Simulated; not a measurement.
# Geometry relaxation, with input and output: Cr₂CoO₄ (part 1 of 2)

System: Cr₂CoO₄ (Fd-3m, 14 atoms in the cell).
Method: DFT PBE+U, scalar-relativistic, plane waves, PAW, Ueff = 3.7 eV on Cr d; Ueff = 3.3 eV on Co d, spin-polarised.

The structure derives from an entry of the Crystallography Open Database. Figures and captions count atoms from 1; the log counts them from 0 in places.

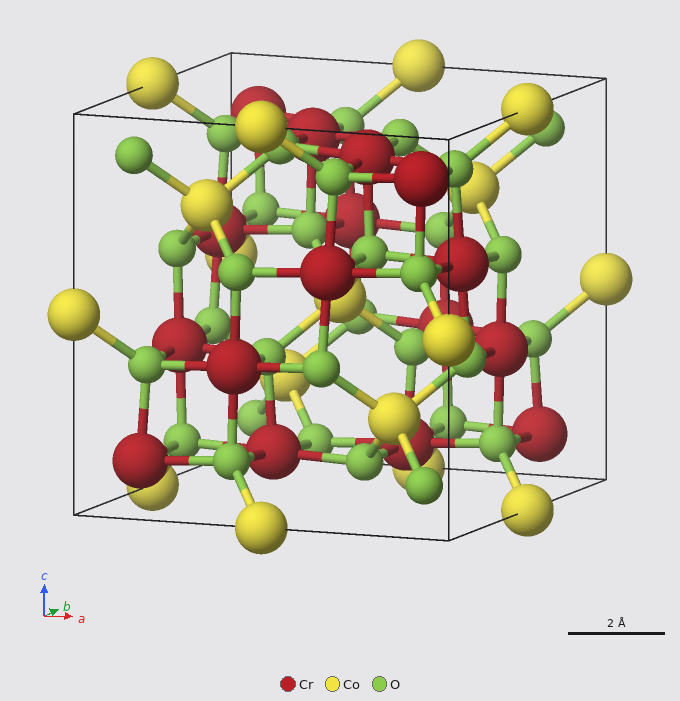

**Figure 1.** The structure as given in the input (ball-and-stick view of the cell 4 times as large as that of the calculation, set on its symmetry axes, seen slightly off an axis). Near neighbours in the crystal (not all of them lie inside the picture): Cr has 6 O at 2.02 Å; Co has 4 O at 2.01 Å; O has 1 Co at 2.01 Å and 3 Cr at 2.02 Å.

Input file:
```yaml
crystal:
  lattice:
    - [0.0, 4.2352676381, 4.2352676381]
    - [4.2352676381, 0.0, 4.2352676381]
    - [4.2352676381, 4.2352676381, 0.0]
  atoms:
    - { symbol: Cr, position: [0.125, 0.125, 0.125], spin: 2.82 }
    - { symbol: Cr, position: [0.625, 0.125, 0.125], spin: 2.82 }
    - { symbol: Cr, position: [0.125, 0.125, 0.625], spin: 2.82 }
    - { symbol: Cr, position: [0.125, 0.625, 0.125], spin: 2.82 }
    - { symbol: Co, position: [0.75, 0.75, 0.75], spin: 2.76 }
    - { symbol: Co, position: [0.5, 0.5, 0.5], spin: 2.76 }
    - { symbol: O, position: [0.8870929881, 0.8870929881, 0.8870929881] }
    - { symbol: O, position: [0.9112789642, 0.3629070119, 0.3629070119] }
    - { symbol: O, position: [0.8870929881, 0.8870929881, 0.3387210358] }
    - { symbol: O, position: [0.3629070119, 0.9112789642, 0.3629070119] }
    - { symbol: O, position: [0.3387210358, 0.8870929881, 0.8870929881] }
    - { symbol: O, position: [0.3629070119, 0.3629070119, 0.3629070119] }
    - { symbol: O, position: [0.8870929881, 0.3387210358, 0.8870929881] }
    - { symbol: O, position: [0.3629070119, 0.3629070119, 0.9112789642] }
basis:
  ecutwfc: 420
  ecutrho_ratio: 4
kpoints:
  mp_grid: { grid: [4, 4, 4] }
hamiltonian:
  xc: pbe
  hubbard:
    sites:
      - { species: Cr, l: d, u_eff: 3.7, starting_ns: start.occupation_matrices }
      - { species: Co, l: d, u_eff: 3.3, starting_ns: start.occupation_matrices }
    ns_hold: { iters: 6 }
scf:
  occupations: { method: gaussian, width: 0.05 }
  lower_state_search: "off"
output:
  forces: true
  stress: true
  eigenvalues: true
  populations: true
magnetization:
  spin_polarized: true
relax:
  f_tol: 0.01
  max_steps: 40
```

Launch command:
```bash
dft run input.yaml --threads 8 --pin off --max-ram 22528MiB --backend cpu --events-out ev --progress --plain --runs-dir out
```

Log:
```
Warning: output.stress: scf.convergence.dr2_threshold = 1e-7 eV (the SCF's general default) is looser than the 1.4e-9 eV advised for a printed stress (1e-10 eV for each atom of the cell: 14). What an SCF threshold leaves in a stress goes as its square root, and in the free energy as the threshold itself, and one threshold admits the most on a small cell: of the crystals measured, under no hybrid functional and no lock of the moments, on runs that ended without the residual-converged pass, on stresses that held no estimate of that error, the worst erred by over 100 MPa in a component at 1e-7 eV an atom and by under 5 at 1e-10. Every solve of this run answers to scf.convergence.dr2_threshold, and the tensor of one is reported: a single SCF on the reported geometry and on this run's grids (its basis.xc_grid and basis.ecutrho_ratio typed), with scf.convergence.dr2_threshold at 1.4e-9 eV or tighter, prints it and tightens no other solve. Else set scf.convergence.dr2_threshold to 1.4e-9 eV or tighter. The threshold is an SCF's pass mark: one that does not reach it within its budget of iterations ends unconverged, or closes short of it on a stop that the run arms, and scf.convergence.dr2_threshold's page says what that costs each kind of run
Cr: projections on atomic orbitals take those of the free atom [Ne] 3s2 3p6 3d5 4s1, of charge +0.00 (hamiltonian.pseudopotentials.projection_atoms); the dataset's partial waves leave at most 7.0e-7 of an orbital's norm unspanned inside its sphere
Co: projections on atomic orbitals take those of the free atom [Ne] 3s2 3p6 3d7 4s2, of charge +0.00 (hamiltonian.pseudopotentials.projection_atoms); the dataset's partial waves leave at most 1.4e-6 of an orbital's norm unspanned inside its sphere
O: projections on atomic orbitals take those of the free atom [He] 2s2 2p4, of charge +0.00 (hamiltonian.pseudopotentials.projection_atoms); the dataset's partial waves leave at most 1.9e-8 of an orbital's norm unspanned inside its sphere
hamiltonian.hubbard.sites[].starting_ns: atoms 0, 1, 2, 3, 4, 5 take their starting occupation matrices from start.occupation_matrices, whose run converged (SHA-256 )
Engine: dft, x86_64-unknown-linux-gnu
Pseudopotentials: kind: paw
Pseudopotential: Cr, paw, valence charge 14, recommended cutoff 420 eV (normal), Cr.paw
Pseudopotential: Co, paw, valence charge 17, recommended cutoff 420 eV (normal), Co.paw
Pseudopotential: O, paw, valence charge 6, recommended cutoff 420 eV (normal), O.paw
Functional definition: PBE
  parameter kappa = 0.804
  parameter beta = 0.06672455060314922
  exchange = pbe_x(kappa = kappa, mu = beta*pi^2/3)
  correlation = pbe_c(beta = beta)
Crystal: 14 atoms, lattice volume = 151.940 Å³
Basis set: ecut = 420 eV, 2975 PW (Γ), exchange–correlation on 90×90×90 points (8 copies of the dense FFT grid, shifted against one another)
Bands: 93, of which v1, the nominal top of the filled ones, is band 69 counted from 1 (68 counted from 0)
Symmetry: 48 space group operations
Space group: Fd-3m (ITA 227), of the structure as read, at distance tolerance 5.3e-5 Å
Magnetic group: BNS 227.128 (UNI 1630), of the structure as read, at distance tolerance 5.3e-5 Å
k-points: 8 of 64
Non-local potential: Cr, projectors of the file, l = 0: 3, l = 1: 2, l = 2: 3, l = 3: 1
Non-local potential: Co, projectors of the file, l = 0: 3, l = 1: 2, l = 2: 3, l = 3: 1
Non-local potential: O, projectors of the file, l = 0: 2, l = 1: 2, l = 2: 1
PAW form: soft (Blöchl's): semilocal exchange-correlation on the pseudo side does not see the compensation charge
PAW one-centre angular grid: Cr, 590 points (default); XC on 64 Gauss nodes
PAW one-centre angular grid: Co, 590 points (default); XC on 64 Gauss nodes
PAW one-centre angular grid: O, 110 points (default); XC on 64 Gauss nodes
Initial density: superposition of atomic densities (chi_scale 0.1, normalization cell, long waves kept (reshape's long-wave potential 0.00 eV rms))
Starting moments: Σ|m| = 16.8 μB on 6 of 14 sites
Initial wavefunctions: pseudopotential atomic-orbital guess
Functional: x = pbe(κ = 0.804, μ = 0.2195149727645171), c = pbe(β = 0.06672455060314922)
SCF iter   1: F=—  HF=-28297.092141 eV  |F-HF|=—  |Δ(HF+E_count)|=         —  Δρ=2.56e-1 (↑1.12e-1 ↓2.56e-1)  dr2=1.61e2  dr2_m=1.73e1  M=9.670 μB ∫|m|=11.482 μB  β_m=0.30  ethr=3.10e-3  ⟨swp⟩=5.8  Hψ=4636  notcnv=0  defer=1
preconditioner: auto → Kerker (q_TF=auto, 2.685 Å⁻¹)  [metal: Δε(μ)=0.006 eV  Ē_g=11.394 eV  σ=0.050 eV  W_gap=0.07  n_scr=58 (ndim 8)  ℏωp=28.6 eV  f_vac=0.000  D(μ)=35.22/eV (n_scr^D=724)]
spin=Collinear: Kerker preconditioning applied to the charge; magnetization (m = ρ↑ − ρ↓) channel mixes plain (no charge-response kernel on spin).
SCF iter   2: F=—  HF=-28295.867324 eV  |F-HF|=—  |Δ(HF+E_count)|=    1.22e0  Δρ=1.08e-1 (↑6.47e-2 ↓1.08e-1)  dr2=1.55e1  dr2_m=3.83e0  M=18.000 μB ∫|m|=18.653 μB  β_m=1.00  ethr=3.10e-3  ⟨swp⟩=3.5  Hψ=3441  notcnv=0  defer=193
preconditioner: auto → Resta (q_TF=auto, 2.685 Å⁻¹)  ε∞=8.1  [insulator: Δε(μ)=1.010 eV  Ē_g=10.705 eV  σ=0.050 eV  W_gap=1.00  n_scr=58 (ndim 8)  ℏωp=28.6 eV  f_vac=0.000  D(μ)=0.00/eV (n_scr^D=0)  ε∞_Penn≈8.1]
spin=Collinear: Resta preconditioning applied to the charge; magnetization (m = ρ↑ − ρ↓) channel mixes plain (no charge-response kernel on spin).
SCF iter   3: F=—  HF=-28294.378089 eV  |F-HF|=—  |Δ(HF+E_count)|=    1.49e0  Δρ=4.06e-2 (↑3.31e-2 ↓4.06e-2)  dr2=3.54e0  dr2_m=8.41e-2  M=18.000 μB ∫|m|=18.656 μB  β_m=1.00  ethr=3.10e-3  ⟨swp⟩=2.6  Hψ=3068  notcnv=0  defer=165
SCF iter   4: F=—  HF=-28295.329197 eV  |F-HF|=—  |Δ(HF+E_count)|=   9.51e-1  Δρ=1.77e-2 (↑1.77e-2 ↓1.46e-2)  dr2=7.55e-1  dr2_m=2.66e-2  M=18.000 μB ∫|m|=18.435 μB  β_m=0.30  ethr=2.57e-3  ⟨swp⟩=2.5  Hψ=3064  notcnv=0  defer=161
Mixer restart at iter 4: flushing history
spin-set hold released at iteration 4 (site moments contracting): the magnetisation degrees of freedom join the quasi-Newton model from the next iteration; the mixer history was flushed
SCF iter   5: F=—  HF=-28295.607555 eV  |F-HF|=—  |Δ(HF+E_count)|=   2.78e-1  Δρ=7.40e-3 (↑7.40e-3 ↓6.06e-3)  dr2=1.97e-1  dr2_m=8.61e-3  M=18.000 μB ∫|m|=18.489 μB  β_m=0.45  ethr=5.47e-4  ⟨swp⟩=2.4  Hψ=2974  notcnv=0  defer=161
SCF iter   6: F=—  HF=-28296.064521 eV  |F-HF|=—  |Δ(HF+E_count)|=   4.57e-1  Δρ=4.00e-3 (↑4.00e-3 ↓3.34e-3)  dr2=7.91e-2  dr2_m=2.56e-3  M=18.000 μB ∫|m|=18.468 μB  β_m=0.57  ethr=1.43e-4  ⟨swp⟩=2.6  Hψ=2825  notcnv=0  defer=161
SCF iter   7: F=—  HF=-28296.155328 eV  |F-HF|=—  |Δ(HF+E_count)|=   9.08e-2  Δρ=1.31e-3 (↑1.31e-3 ↓1.09e-3)  dr2=1.16e-2  dr2_m=2.97e-4  M=18.000 μB ∫|m|=18.434 μB  β_m=0.57  ethr=5.73e-5  ⟨swp⟩=2.7  Hψ=2744  notcnv=0  defer=161
Mixer restart at iter 7: flushing history
SCF iter   8: F=—  HF=-28296.159997 eV  |F-HF|=—  |Δ(HF+E_count)|=         —  Δρ=9.14e-4 (↑7.20e-4 ↓9.14e-4)  dr2=4.39e-3  dr2_m=6.79e-5  M=18.000 μB ∫|m|=18.422 μB  β_m=0.57  ethr=8.43e-6  ⟨swp⟩=2.0  Hψ=2052  notcnv=0  defer=161
SCF iter   9: F=—  HF=-28296.160690 eV  |F-HF|=—  |Δ(HF+E_count)|=   6.93e-4  Δρ=6.04e-4 (↑6.04e-4 ↓3.85e-4)  dr2=1.74e-3  dr2_m=4.91e-5  M=18.000 μB ∫|m|=18.415 μB  β_m=0.59  ethr=3.18e-6  ⟨swp⟩=2.0  Hψ=1909  notcnv=0  defer=161
SCF iter  10: F=—  HF=-28296.161239 eV  |F-HF|=—  |Δ(HF+E_count)|=   5.49e-4  Δρ=3.55e-4 (↑2.71e-4 ↓3.55e-4)  dr2=8.15e-4  dr2_m=1.20e-5  M=18.000 μB ∫|m|=18.415 μB  β_m=0.72  ethr=1.26e-6  ⟨swp⟩=2.2  Hψ=2014  notcnv=0  defer=161
SCF iter  11: F=—  HF=-28296.161752 eV  |F-HF|=—  |Δ(HF+E_count)|=   5.13e-4  Δρ=6.84e-5 (↑6.35e-5 ↓6.84e-5)  dr2=1.75e-5  dr2_m=3.37e-7  M=18.000 μB ∫|m|=18.408 μB  β_m=0.86  ethr=5.91e-7  ⟨swp⟩=2.0  Hψ=1911  notcnv=0  defer=161
SCF iter  12: F=—  HF=-28296.161771 eV  |F-HF|=—  |Δ(HF+E_count)|=   1.85e-5  Δρ=4.67e-5 (↑4.67e-5 ↓4.27e-5)  dr2=5.12e-6  dr2_m=4.81e-8  M=18.000 μB ∫|m|=18.407 μB  β_m=0.71  ethr=1.27e-8  ⟨swp⟩=2.0  Hψ=2431  notcnv=0  defer=161
SCF iter  13: F=-28296.161770 eV  HF=-28296.161770 eV  |F-HF|=1.90e-7  |Δ(HF+E_count)|=   7.91e-7  Δρ=9.32e-6 (↑8.53e-6 ↓9.32e-6)  dr2=3.83e-7  dr2_m=3.58e-9  M=18.000 μB ∫|m|=18.408 μB  ethr=1.81e-9  ⟨swp⟩=10.4  Hψ=6115  notcnv=0
SCF 1 converged in 13 iterations: F = -28296.161770 eV  dr2 = 3.83e-7
  greatest PAW one-centre occupation: 1.003 electrons in one spin orbital (limit 2), on the Co atom at site 5 (counted from 0), in its partial waves of l = 1
relax step   1: F+E_penalty+E_count = -28296.16176986 eV  Δ(F+E_penalty+E_count) = +0.000e0 eV  max|allowed force component| = 3.645e-2 eV/Å  Δτ_max = 0.0000 Å  (13 SCF iters, dr2 threshold 2.50e-6 eV, accepted)
Initial density: handed on by an earlier stage of this run
Starting moments: Σ|m| = 16.8 μB on 6 of 14 sites; this step starts from the density that it was given
Initial wavefunctions: those handed on with the density
iter 1 solved again at ethr=1.20e-8 eV; its pass at ethr=3.10e-3 eV (dr2=1.65e-5 eV) is discarded
SCF iter   1: F=—  HF=-28296.162316 eV  |F-HF|=—  |Δ(HF+E_count)|=         —  Δρ=9.12e-5 (↑8.59e-5 ↓9.12e-5)  dr2=1.64e-5  dr2_m=4.46e-6  M=18.000 μB ∫|m|=18.408 μB  β_m=0.30  ethr=1.20e-8  ⟨swp⟩=2.0  Hψ=4089  notcnv=0  defer=57
preconditioner: auto → Resta (q_TF=auto, 2.685 Å⁻¹)  ε∞=7.5  [insulator: Δε(μ)=2.731 eV  Ē_g=11.225 eV  σ=0.050 eV  W_gap=1.00  n_scr=58 (ndim 8)  ℏωp=28.6 eV  f_vac=0.043  D(μ)=0.00/eV (n_scr^D=0)  ε∞_Penn≈7.5]
spin=Collinear: Resta preconditioning applied to the charge; magnetization (m = ρ↑ − ρ↓) channel mixes plain (no charge-response kernel on spin).
SCF iter   2: F=—  HF=-28296.162317 eV  |F-HF|=—  |Δ(HF+E_count)|=   5.89e-7  Δρ=6.40e-5 (↑5.69e-5 ↓6.40e-5)  dr2=7.59e-6  dr2_m=2.25e-6  M=18.000 μB ∫|m|=18.408 μB  β_m=0.57  ethr=1.19e-8  ⟨swp⟩=1.3  Hψ=1438  notcnv=0  defer=57
SCF iter   3: F=—  HF=-28296.162318 eV  |F-HF|=—  |Δ(HF+E_count)|=   1.76e-6  Δρ=2.40e-5 (↑2.40e-5 ↓1.49e-5)  dr2=1.20e-6  dr2_m=1.96e-7  M=18.000 μB ∫|m|=18.409 μB  β_m=0.55  ethr=5.50e-9  ⟨swp⟩=2.0  Hψ=1845  notcnv=0  defer=57
SCF iter   4: F=—  HF=-28296.162318 eV  |F-HF|=—  |Δ(HF+E_count)|=   6.71e-8  Δρ=5.46e-6 (↑3.43e-6 ↓5.46e-6)  dr2=8.61e-8  dr2_m=8.53e-9  M=18.000 μB ∫|m|=18.409 μB  β_m=0.61  ethr=8.68e-10  ⟨swp⟩=2.0  Hψ=1985  notcnv=0  defer=57
SCF iter   5: F=—  HF=-28296.162318 eV  |F-HF|=—  |Δ(HF+E_count)|=   5.50e-9  Δρ=2.44e-6 (↑1.99e-6 ↓2.44e-6)  dr2=1.06e-8  dr2_m=2.54e-9  M=18.000 μB ∫|m|=18.409 μB  β_m=0.81  ethr=6.24e-11  ⟨swp⟩=2.1  Hψ=1938  notcnv=0  defer=57
SCF iter   6: F=—  HF=-28296.162318 eV  |F-HF|=—  |Δ(HF+E_count)|=   5.82e-9  Δρ=1.47e-6 (↑1.47e-6 ↓1.11e-6)  dr2=5.66e-9  dr2_m=1.36e-10  M=18.000 μB ∫|m|=18.409 μB  β_m=0.68  ethr=7.71e-12  ⟨swp⟩=2.0  Hψ=2436  notcnv=0  defer=57
SCF iter   7: F=—  HF=-28296.162318 eV  |F-HF|=—  |Δ(HF+E_count)|=   1.68e-9  Δρ=3.65e-7 (↑2.79e-7 ↓3.65e-7)  dr2=4.34e-10  dr2_m=1.76e-11  M=18.000 μB ∫|m|=18.409 μB  β_m=0.68  ethr=4.10e-12  ⟨swp⟩=5.1  Hψ=4865  notcnv=0
Mixer restart at iter 7: flushing history
SCF iter   8: F=—  HF=-28296.162318 eV  |F-HF|=—  |Δ(HF+E_count)|=         —  Δρ=3.73e-7 (↑3.14e-7 ↓3.73e-7)  dr2=4.88e-10  dr2_m=1.76e-11  M=18.000 μB ∫|m|=18.409 μB  β_m=0.68  ethr=1.00e-12  ⟨swp⟩=1.0  Hψ=1332  notcnv=0
SCF iter   9: F=—  HF=-28296.162321 eV  |F-HF|=—  |Δ(HF+E_count)|=   2.49e-6  Δρ=9.67e-6 (↑9.67e-6 ↓4.49e-6)  dr2=5.11e-8  dr2_m=5.05e-8  M=18.000 μB ∫|m|=18.409 μB  β_m=0.84  ethr=1.00e-12  ⟨swp⟩=2.8  Hψ=3049  notcnv=0
SCF iter  10: F=-28296.162322 eV  HF=-28296.162322 eV  |F-HF|=1.09e-8  |Δ(HF+E_count)|=   1.03e-6  Δρ=7.76e-6 (↑7.76e-6 ↓4.85e-6)  dr2=6.31e-8  dr2_m=2.48e-8  M=18.000 μB ∫|m|=18.410 μB  ethr=1.00e-12  ⟨swp⟩=4.4  Hψ=4530  notcnv=0
SCF 2 converged in 10 iterations: F = -28296.162322 eV  dr2 = 6.31e-8
relax step   2: F+E_penalty+E_count = -28296.16232178 eV  Δ(F+E_penalty+E_count) = -5.519e-4 eV  max|allowed force component| = 1.534e-2 eV/Å  Δτ_max = 0.0015 Å  (10 SCF iters, accepted)
SCF iter   1: F=—  HF=-28296.162438 eV  |F-HF|=—  |Δ(HF+E_count)|=         —  Δρ=6.78e-5 (↑6.45e-5 ↓6.78e-5)  dr2=8.93e-6  dr2_m=2.69e-6  M=18.000 μB ∫|m|=18.410 μB  β_m=0.30  ethr=6.28e-8  ⟨swp⟩=2.0  Hψ=2560  notcnv=0  defer=6
preconditioner: auto → Resta (q_TF=auto, 2.685 Å⁻¹)  ε∞=7.5  [insulator: Δε(μ)=2.727 eV  Ē_g=11.224 eV  σ=0.050 eV  W_gap=1.00  n_scr=58 (ndim 8)  ℏωp=28.6 eV  f_vac=0.043  D(μ)=0.00/eV (n_scr^D=0)  ε∞_Penn≈7.5]
spin=Collinear: Resta preconditioning applied to the charge; magnetization (m = ρ↑ − ρ↓) channel mixes plain (no charge-response kernel on spin).
SCF iter   2: F=—  HF=-28296.162438 eV  |F-HF|=—  |Δ(HF+E_count)|=   2.71e-7  Δρ=4.66e-5 (↑4.37e-5 ↓4.66e-5)  dr2=3.91e-6  dr2_m=1.37e-6  M=18.000 μB ∫|m|=18.410 μB  β_m=0.56  ethr=6.47e-9  ⟨swp⟩=1.0  Hψ=1712  notcnv=0  defer=4
SCF iter   3: F=—  HF=-28296.162439 eV  |F-HF|=—  |Δ(HF+E_count)|=   8.66e-7  Δρ=1.80e-5 (↑1.80e-5 ↓1.16e-5)  dr2=6.86e-7  dr2_m=1.25e-7  M=18.000 μB ∫|m|=18.410 μB  β_m=0.55  ethr=2.84e-9  ⟨swp⟩=2.1  Hψ=1897  notcnv=0  defer=4
SCF iter   4: F=—  HF=-28296.162439 eV  |F-HF|=—  |Δ(HF+E_count)|=   5.15e-8  Δρ=4.86e-6 (↑2.14e-6 ↓4.86e-6)  dr2=4.72e-8  dr2_m=8.35e-9  M=18.000 μB ∫|m|=18.411 μB  β_m=0.61  ethr=4.97e-10  ⟨swp⟩=2.0  Hψ=1985  notcnv=0  defer=4
SCF iter   5: F=—  HF=-28296.162439 eV  |F-HF|=—  |Δ(HF+E_count)|=  1.13e-10  Δρ=2.14e-6 (↑1.79e-6 ↓2.14e-6)  dr2=8.20e-9  dr2_m=2.37e-9  M=18.000 μB ∫|m|=18.411 μB  β_m=0.78  ethr=3.42e-11  ⟨swp⟩=2.1  Hψ=1929  notcnv=0  defer=4
SCF iter   6: F=—  HF=-28296.162439 eV  |F-HF|=—  |Δ(HF+E_count)|=   2.20e-9  Δρ=1.38e-6 (↑1.38e-6 ↓1.09e-6)  dr2=5.61e-9  dr2_m=1.06e-10  M=18.000 μB ∫|m|=18.411 μB  β_m=0.64  ethr=5.94e-12  ⟨swp⟩=2.0  Hψ=2436  notcnv=0  defer=4
SCF iter   7: F=—  HF=-28296.162439 eV  |F-HF|=—  |Δ(HF+E_count)|=   1.51e-9  Δρ=1.98e-7 (↑1.79e-7 ↓1.98e-7)  dr2=1.28e-10  dr2_m=1.03e-11  M=18.000 μB ∫|m|=18.411 μB  β_m=0.64  ethr=4.06e-12  ⟨swp⟩=5.0  Hψ=4851  notcnv=0
Mixer restart at iter 7: flushing history
SCF iter   8: F=—  HF=-28296.162439 eV  |F-HF|=—  |Δ(HF+E_count)|=         —  Δρ=1.93e-7 (↑1.81e-7 ↓1.93e-7)  dr2=1.27e-10  dr2_m=1.02e-11  M=18.000 μB ∫|m|=18.411 μB  β_m=0.64  ethr=1.00e-12  ⟨swp⟩=1.0  Hψ=1332  notcnv=0
SCF iter   9: F=—  HF=-28296.162440 eV  |F-HF|=—  |Δ(HF+E_count)|=   1.65e-6  Δρ=8.00e-6 (↑8.00e-6 ↓2.95e-6)  dr2=2.98e-8  dr2_m=3.20e-8  M=18.000 μB ∫|m|=18.411 μB  β_m=0.82  ethr=1.00e-12  ⟨swp⟩=2.6  Hψ=2938  notcnv=0
SCF iter  10: F=-28296.162441 eV  HF=-28296.162441 eV  |F-HF|=8.59e-9  |Δ(HF+E_count)|=   8.43e-7  Δρ=6.29e-6 (↑6.29e-6 ↓3.41e-6)  dr2=3.23e-8  dr2_m=1.84e-8  M=18.000 μB ∫|m|=18.411 μB  ethr=1.00e-12  ⟨swp⟩=3.5  Hψ=3841  notcnv=0
SCF 3 converged in 10 iterations: F = -28296.162441 eV  dr2 = 3.23e-8
relax step   3: F+E_penalty+E_count = -28296.16244126 eV  Δ(F+E_penalty+E_count) = -1.195e-4 eV  max|allowed force component| = 2.534e-5 eV/Å  Δτ_max = 0.0011 Å  (10 SCF iters, accepted)
```

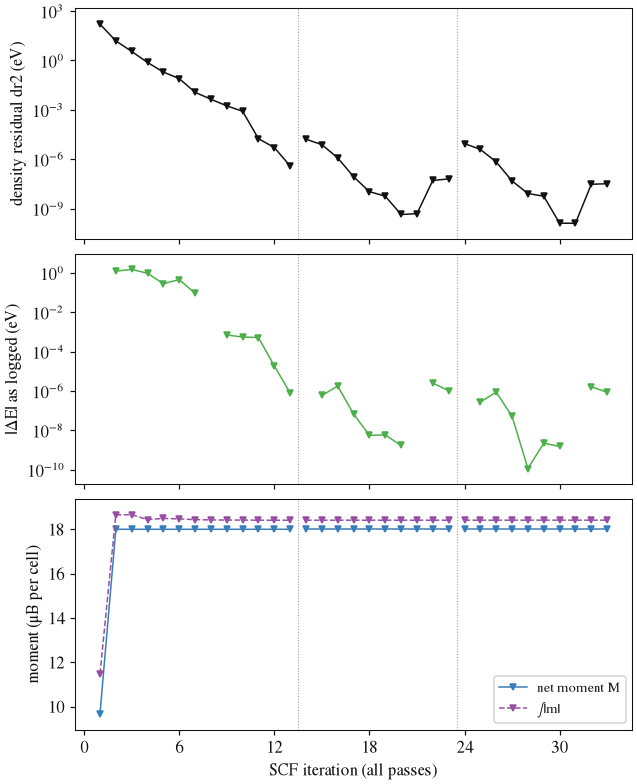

**Figure 2.** Convergence of the self-consistent field: density residual dr2, size of the energy change and magnetic moment against the SCF iteration. The dotted lines part the SCF passes of the relaxation: geometry steps, rejected trials and re-solves on a re-selected basis. The passes take 13, 10 and 10 iterations. The net moment goes from 9.7 to 18.0 μB per cell.

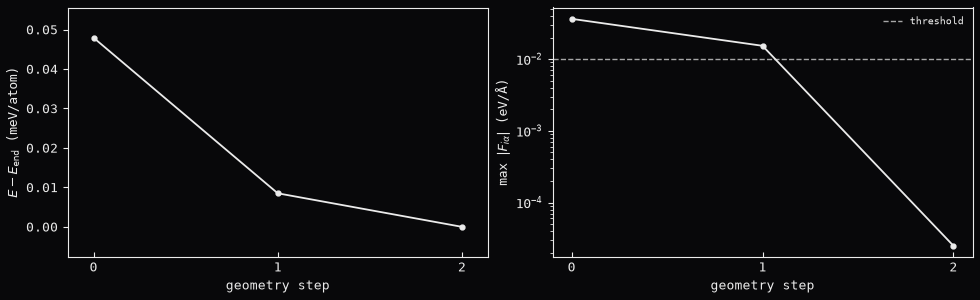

**Figure 3.** Progress of the relaxation, step by step (the first geometry is step 0 here and step 1 in the log). After 2 geometry steps the energy has fallen by next to nothing (0.0 meV per atom). Largest force component: 0.036 eV/Å at the start, under 0.0001 eV/Å at the end. No atom moves by more than 0.005 Å. The cell doesn't change. The space group stays Fd-3m (No. 227).

The PBE+U relaxation behind this (14 atoms in its input) took 6 s of wall time on 8 threads of Intel Xeon 6975P-C (Granite Rapids), with a peak memory of 0.98 GiB. The host was shared, and the program was a development build.
